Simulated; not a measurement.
## Single-point calculation of Co

Co (P6₃/mmc, 2 atoms in the cell), computed with DFT PBEsol, scalar-relativistic, plane waves, PAW, PAW set soft_1, spin-polarised.

The structure derives from an entry of the Crystallography Open Database. Figures and captions count atoms from 1; the log counts them from 0 in places.

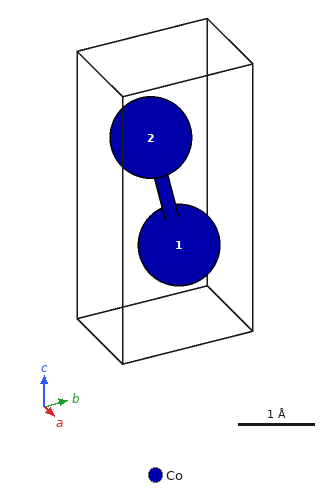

Fig. 1: The input geometry (ball-and-stick view of the cell of the calculation, seen slightly off an axis; atoms are numbered from 1 in the order of the input). An atom can appear more than once, as a periodic image. Near neighbours in the periodic cell (some may lie outside the picture): Co has 12 Co at 2.29 to 2.41 Å.

## Input
```yaml
crystal:
  lattice:
    - [2.4064, 0.0, 0.0]
    - [-1.2032, 2.0840035317, 0.0]
    - [0.0, 0.0, 3.65]
  atoms:
    - { symbol: Co, position: [0.3333333333, 0.6666666667, 0.25], spin: 1.79 }
    - { symbol: Co, position: [0.6666666667, 0.3333333333, 0.75], spin: 1.79 }
basis:
  ecutwfc: 520.0
kpoints:
  mp_grid: { grid: [21, 21, 12] }
hamiltonian:
  xc: pbesol
  pseudopotentials: { kind: paw, paw: { folder: soft_1 } }
scf:
  occupations: { method: gaussian, width: 0.15 }
output:
  forces: true
  stress: true
  eigenvalues: true
  populations: true
  write_density: true
  write_potential: true
  elf: true
  volumetric_format: npy
magnetization:
  spin_polarized: true
```

Command:
```bash
dft run input.yaml --threads 2 --pin off --max-ram 4096MiB --backend cpu --events-out ev --progress --plain --runs-dir out
```

## What the program printed
```
Warning: [file] the record states the generating functional pbe (its physics header spells it `PBE`), which answers neither for hamiltonian.xc's functional nor for the pbesol family's — results may be inconsistent (PPs are generated against a specific XC)
Engine: dft, x86_64-unknown-linux-gnu
Pseudopotentials: kind: paw
Pseudopotential: Co, paw, valence charge 17, recommended cutoff 420 eV (normal), [file]
Functional definition: PBEsol
  exchange = pbesol_x
  correlation = pbesol_c
Crystal: 2 atoms, lattice volume = 18.305 Å³
Basis set: ecut = 520 eV, 499 PW (Γ), exchange–correlation on 36×36×60 points (8 copies of the dense FFT grid, shifted against one another)
Bands: 23, of which v1, the nominal top of the filled ones, is band 17 counted from 1 (16 counted from 0)
Symmetry: 24 space group operations
Space group: P63/mmc (ITA 194), of the structure as read, at distance tolerance 2.6e-5 Å
Magnetic group: BNS 194.263 (UNI 1493), of the structure as read, at distance tolerance 2.6e-5 Å
k-points: 336 of 5292
Non-local potential: Co, projectors of the file, l = 0: 3, l = 1: 2, l = 2: 3, l = 3: 1
PAW form: soft (Blöchl's): semilocal exchange-correlation on the pseudo side does not see the compensation charge
PAW frozen core: Co, regenerated for the run's functional, and the local potential with it (the file was generated under x = pbe(κ = 0.804, μ = 0.2195149727645171), c = pbe(β = 0.06672455060314922))
PAW one-centre angular grid: Co, 590 points (default); XC on 64 Gauss nodes
Initial density: superposition of atomic densities (chi_scale 0.1, normalization cell)
Starting moments: Σ|m| = 3.58 μB on 2 of 2 sites
Initial wavefunctions: pseudopotential atomic-orbital guess
Functional: x = pbesol(κ = 0.804, μ = 0.12345679012345678), c = pbesol(β = 0.046)
SCF iter   1: F=—  HF=-10184.876567 eV  |F-HF|=—  |Δ(HF+E_count)|=         —  Δρ=1.45e-1 (↑1.45e-1 ↓5.13e-2)  dr2=3.51e0  dr2_m=7.04e-1  M=2.306 μB ∫|m|=2.384 μB  β_m=0.30  ethr=3.10e-3  ⟨swp⟩=5.3  Hψ=59360  notcnv=0
Mixer restart at iter 1: flushing history
preconditioner: auto → none  [metal: Δε(μ)=0.002 eV  Ē_g=10.405 eV  σ=0.150 eV  W_gap=0.01  n_scr=8 (ndim 8)  ℏωp=36.8 eV  f_vac=0.000  D(μ)=3.56/eV (n_scr^D=54)  sad-step TF]
SCF iter   2: F=—  HF=-10183.453885 eV  |F-HF|=—  |Δ(HF+E_count)|=    1.42e0  Δρ=2.55e-2 (↑1.94e-2 ↓2.55e-2)  dr2=1.59e-1  dr2_m=2.86e-2  M=2.791 μB ∫|m|=2.906 μB  β_m=0.31  ethr=3.10e-3  ⟨swp⟩=3.3  Hψ=33148  notcnv=0  defer=732
SCF iter   3: F=—  HF=-10184.212550 eV  |F-HF|=—  |Δ(HF+E_count)|=   7.59e-1  Δρ=3.15e-2 (↑3.15e-2 ↓1.22e-2)  dr2=6.91e-2  dr2_m=3.98e-2  M=2.883 μB ∫|m|=3.026 μB  β_m=0.50  ethr=4.68e-4  ⟨swp⟩=2.0  Hψ=20865  notcnv=0  defer=733
SCF iter   4: F=—  HF=-10185.302805 eV  |F-HF|=—  |Δ(HF+E_count)|=    1.09e0  Δρ=2.32e-2 (↑2.32e-2 ↓8.31e-3)  dr2=9.21e-2  dr2_m=1.04e-2  M=2.858 μB ∫|m|=3.037 μB  β_m=0.75  ethr=2.03e-4  ⟨swp⟩=2.6  Hψ=28958  notcnv=0  defer=756
SCF iter   5: F=—  HF=-10185.664905 eV  |F-HF|=—  |Δ(HF+E_count)|=   3.62e-1  Δρ=1.12e-2 (↑1.12e-2 ↓5.71e-3)  dr2=2.84e-2  dr2_m=1.27e-3  M=2.829 μB ∫|m|=3.036 μB  β_m=0.64  ethr=2.03e-4  ⟨swp⟩=2.0  Hψ=25114  notcnv=0  defer=813
SCF iter   6: F=—  HF=-10185.660836 eV  |F-HF|=—  |Δ(HF+E_count)|=   4.07e-3  Δρ=1.15e-3 (↑1.15e-3 ↓4.19e-4)  dr2=2.21e-4  dr2_m=4.71e-5  M=2.800 μB ∫|m|=3.009 μB  β_m=0.82  ethr=8.35e-5  ⟨swp⟩=2.5  Hψ=27040  notcnv=0  defer=835
SCF iter   7: F=—  HF=-10185.662717 eV  |F-HF|=—  |Δ(HF+E_count)|=   1.88e-3  Δρ=9.83e-4 (↑9.83e-4 ↓3.58e-4)  dr2=2.03e-4  dr2_m=1.71e-5  M=2.798 μB ∫|m|=3.009 μB  β_m=0.91  ethr=6.50e-7  ⟨swp⟩=2.3  Hψ=26217  notcnv=0  defer=841
SCF iter   8: F=—  HF=-10185.662938 eV  |F-HF|=—  |Δ(HF+E_count)|=   2.21e-4  Δρ=8.19e-5 (↑8.19e-5 ↓6.69e-5)  dr2=4.82e-8  dr2_m=8.99e-7  M=2.796 μB ∫|m|=3.008 μB  β_m=0.83  ethr=5.96e-7  ⟨swp⟩=2.1  Hψ=22427  notcnv=0  defer=844
SCF iter   9: F=—  HF=-10185.662937 eV  |F-HF|=—  |Δ(HF+E_count)|=   8.77e-7  Δρ=4.64e-5 (↑2.49e-5 ↓4.64e-5)  dr2=5.99e-8  dr2_m=2.10e-7  M=2.795 μB ∫|m|=3.008 μB  β_m=0.74  ethr=1.42e-10  ⟨swp⟩=2.7  Hψ=28574  notcnv=0  defer=845
SCF iter  10: F=—  HF=-10185.662937 eV  |F-HF|=—  |Δ(HF+E_count)|=   7.71e-8  Δρ=1.41e-5 (↑4.80e-6 ↓1.41e-5)  dr2=1.14e-8  dr2_m=1.43e-8  M=2.796 μB ∫|m|=3.008 μB  β_m=0.87  ethr=1.42e-10  ⟨swp⟩=2.2  Hψ=21485  notcnv=0  defer=844
SCF iter  11: F=-10185.662937 eV  HF=-10185.662937 eV  |F-HF|=8.55e-10  |Δ(HF+E_count)|=   3.31e-9  Δρ=2.20e-6 (↑1.53e-6 ↓2.20e-6)  dr2=1.50e-9  dr2_m=3.45e-11  M=2.796 μB ∫|m|=3.008 μB  ethr=3.34e-11  ⟨swp⟩=7.9  Hψ=90388  notcnv=0
SCF 1 converged in 11 iterations: F = -10185.662937 eV  dr2 = 1.50e-9
  greatest PAW one-centre occupation: 1.002 electrons in one spin orbital (limit 2), on the Co atom at site 1 (counted from 0), in its partial waves of l = 1
```

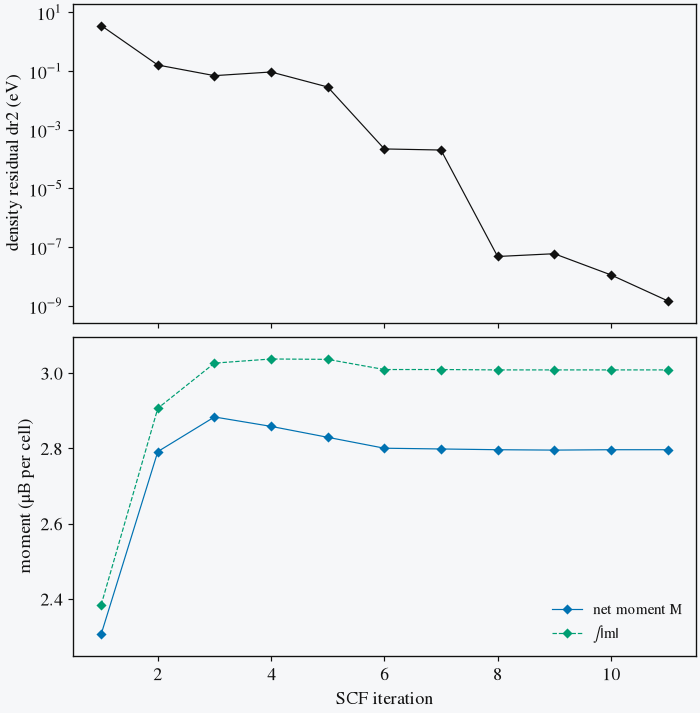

Fig. 2: Convergence of the self-consistent field: density residual dr2 and magnetic moment against the SCF iteration. The residual falls almost steadily, with no more than small rises. The net moment goes from 2.3 to 2.8 μB per cell.

```
SCF converged after 11 iterations
Magnetization: 2.7956 μB (18.3978 up, 15.6022 down)
Absolute magnetization: 3.0128 μB (∫|ρ↑−ρ↓|, with the PAW one-centre terms)
Spin contamination: 0.0308 ħ² per cell (⟨S²⟩ above its minimum at these occupations)
Per-site moments (μB) at R_I (Å): [(1.4471570854917084, 0.9461349710065), (1.4471570854917084, 0.9461349710065)]
Free energy (F): -10185.662937 eV
Harris-Foulkes:  -10185.662937 eV  (|F-HF|=8.55e-10)
Internal energy: -10185.639641 eV  (E = F + TS)
E sigma→0 (E₀):  -10185.651289 eV
Entropy (-TS):   -0.023296 eV (-11.648 meV/atom)
Fermi energy:    22.638866 eV
--- Per-component energies (eV) ---
  E_band       = -358.764220
  E_kinetic    = 592.433816
  E_local      = -4815.574541  (includes V_loc(G=0)·N_el)
  E_nonlocal   = 874.305074
  E_hartree    = 2169.520848
  E_xc         = -187.471056
  E_vxc        = -242.322849  (∫ρ·V_xc dr)
  E_paw        = -3077.480374  (= ΣΔE_a)
  E_vpaw       = -1106.650880  (= ΣTr[D̂ρ^β])
  E_aug_tail   = -0.000155  (compensation charges beyond the density's cutoff)
  E_ewald      = -5741.750092
  E_core_change = 0.376839  (= ΣΔE_core)
  E_smearing   = -0.023296  (= −TS)
  E_closure    = -0.000000  (closes the sum)
  Σ components = -10185.662937   (vs F -10185.662937, Δ=0.00e0)
--- Forces (eV/Å), atoms counted from 1 ---
  atom   1  Co    -0.00000000     0.00000000     0.00000000
  atom   2  Co    -0.00000000    -0.00000000    -0.00000000
  max |Σ_I F_I| component: 4.63e-18 eV/Å
--- Stress (GPa, compression-positive) ---
       31.698041       0.000000      -0.000000
        0.000000      31.698041      -0.000000
       -0.000000      -0.000000      60.119368
  P = ⅓ Tr σ = 41.1718 GPa (411.718 kbar)
--- Band table (eV; the first three rows and the last of 672) ---
  k-point 0 ↑: bands = ["-73.1460", "-72.9918", "-36.8561", "-36.3375", "-36.3375", "-36.2190", "-36.2190", "-36.1604", "12.5707", "16.5848", "19.7772", "19.7772", "20.1933", "20.3061", "20.3061", "20.4432", "20.4432", "22.2245", "22.2245", "23.2744", "31.6574", "44.8689", "48.7721"]
  k-point 1 ↑: bands = ["-73.1434", "-72.9944", "-36.8445", "-36.3355", "-36.3355", "-36.2211", "-36.2211", "-36.1726", "12.6588", "16.5881", "19.7189", "19.7189", "20.1620", "20.2662", "20.2662", "20.5430", "20.5430", "22.2286", "22.2286", "22.9297", "32.1427", "44.8361", "48.6870"]
  k-point 2 ↑: bands = ["-73.1358", "-73.0022", "-36.8106", "-36.3296", "-36.3296", "-36.2270", "-36.2270", "-36.2082", "12.9197", "16.5839", "19.6126", "19.6126", "20.0726", "20.1577", "20.1577", "20.7710", "20.7710", "22.1028", "22.2307", "22.2307", "33.4016", "44.7497", "48.1597"]
  k-point 335 ↓: bands = ["-71.2237", "-71.2237", "-35.0027", "-35.0027", "-34.7923", "-34.7923", "-34.5364", "-34.5364", "19.1877", "19.1877", "19.3091", "19.3091", "20.4129", "20.4129", "22.3124", "22.3124", "23.7981", "23.7981", "29.7254", "29.7254", "31.7466", "31.7466", "34.6064"]
--- Löwdin populations: 2 sites ---
  site symbol       q [e]    m [muB]
     0     Co     16.7930     1.4426
     1     Co     16.7930     1.4426
  spilling = 0.012174 (of n_electrons = 34.000000)
```

## File populations.tsv
```
# site	symbol	l	j	q_up	q_dn
# orbitals = lowdin
# n_electrons = 34.000000
# spilling = 0.012174
0	Co	0_3S	-	0.998317	0.998443
0	Co	0_4S	-	0.445076	0.481167
0	Co	1_3P	-	2.997744	2.997736
0	Co	2_3D	-	4.676684	3.197870
1	Co	0_3S	-	0.998317	0.998443
1	Co	0_4S	-	0.445076	0.481167
1	Co	1_3P	-	2.997744	2.997736
1	Co	2_3D	-	4.676684	3.197870
```

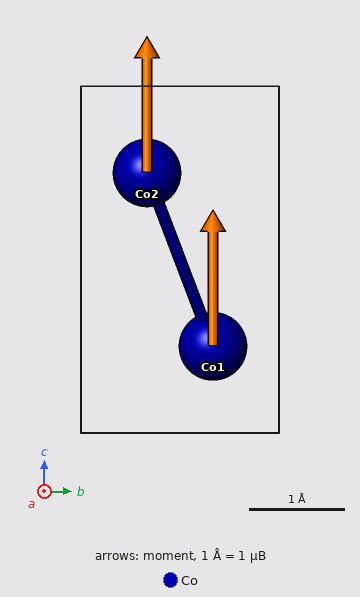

Fig. 3: Magnetic moments of the sites as orange arrows (ball-and-stick view of the cell of the calculation, along the a axis; atoms are numbered from 1 in the order of the input); small moments hardly show. The run is collinear, so the axis drawn is arbitrary. Site moments: Co1, Co2 (1.45 μB). They are counted near the atoms and needn't add up to the moment of the cell.

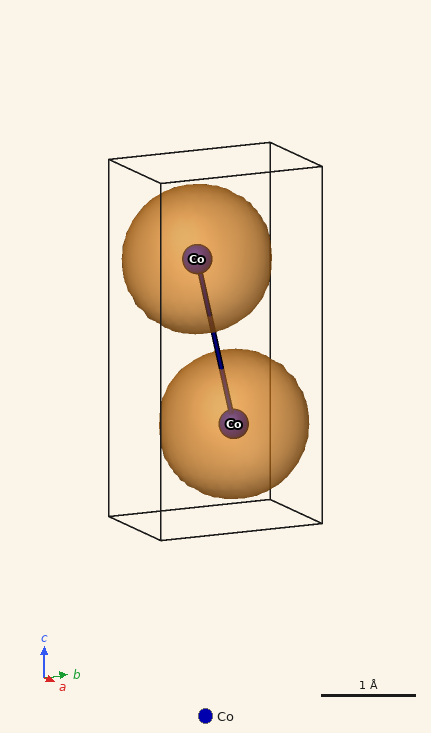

Fig. 4: Isosurface of the spin density (up minus down) at +0.1 e/Å³ (orange), seen slightly off an axis. Sticks mark near contacts. The outline is the cell set on symmetry axes. The cell of the calculation (2 atoms) carries 2.8 μB net. The fields are those of the smooth PAW valence density.

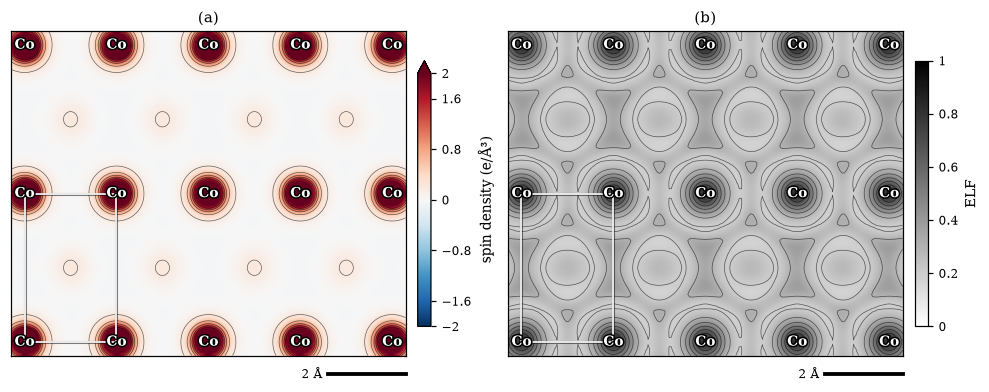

Fig. 5: (a) magnetisation density (up minus down); (b) electron localisation function on the (010) plane of the conventional cell. Co–Co (2.37 Å): the ELF is about 0.25 at the midpoint; no shared electron pair. The strong features right at Co lie inside the PAW spheres (semicore, d or f shells) and say nothing about bonding. The cell of the calculation (2 atoms) carries 2.8 μB net.

## Key numbers

| quantity | value |
| --- | --- |
| outcome | converged |
| space group (tolerance 0.01 Å) | P6₃/mmc (194) |
| electrons treated | 34 |
| free energy | −10185.6629 eV |
| Fermi energy | 22.639 eV |
| gap on the k-point mesh | none (metallic) |
| net moment of the cell | 2.80 μB |
| integrated absolute moment | 3.01 μB |
| pressure | 41.17 GPa |
| largest force (length of the vector) | under 0.001 eV/Å |
| hardware | 2 threads of Intel Xeon (Granite Rapids), 32 GiB of memory available, shared host |
| wall time | 11 s (CPU time 21 s) |
| peak memory | 0.6 GiB |

## Remarks

The electronic state found may not be the lowest one. Warnings of the run: the PAW datasets were made with another functional.
